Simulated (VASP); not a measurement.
# Which axis? Three views of SnSe₂

SnSe₂ in the trigonal space group P3̄m1, a = 3.797 Å and c = 5.757 Å. This is the relaxed structure, by PBEsol with D3(BJ) dispersion in VASP.

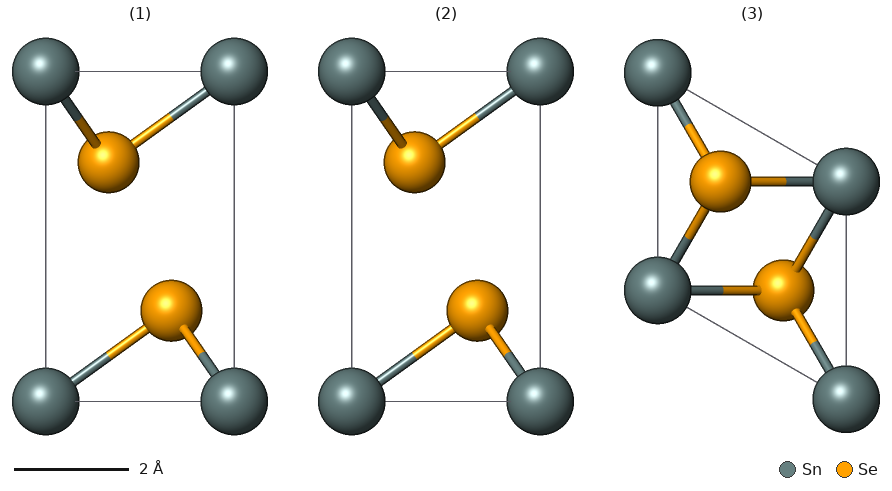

## Exercises

1. Which panel looks down c?

## Answers

1. Panel (3). Down c the outline of a hexagonal cell is a rhombus with angles of 60° and 120°, 3.80 Å on a side. The other two show rectangles of 3.29 by 5.76 Å, since a and b make an angle of 120° and so one of them is seen foreshortened.

Atoms that lie behind one another merge in such a view: the 10 balls drawn show at 6 places down a, 6 places down b and 6 places down c.

Run time: 16 s on 2 MPI ranks of Intel Xeon 6975P-C (Granite Rapids), shared host (VASP, cell relaxation, PBEsol+D3(BJ), SnSe2, 3 atoms, k-mesh 6×6×4, cutoff 450 eV).
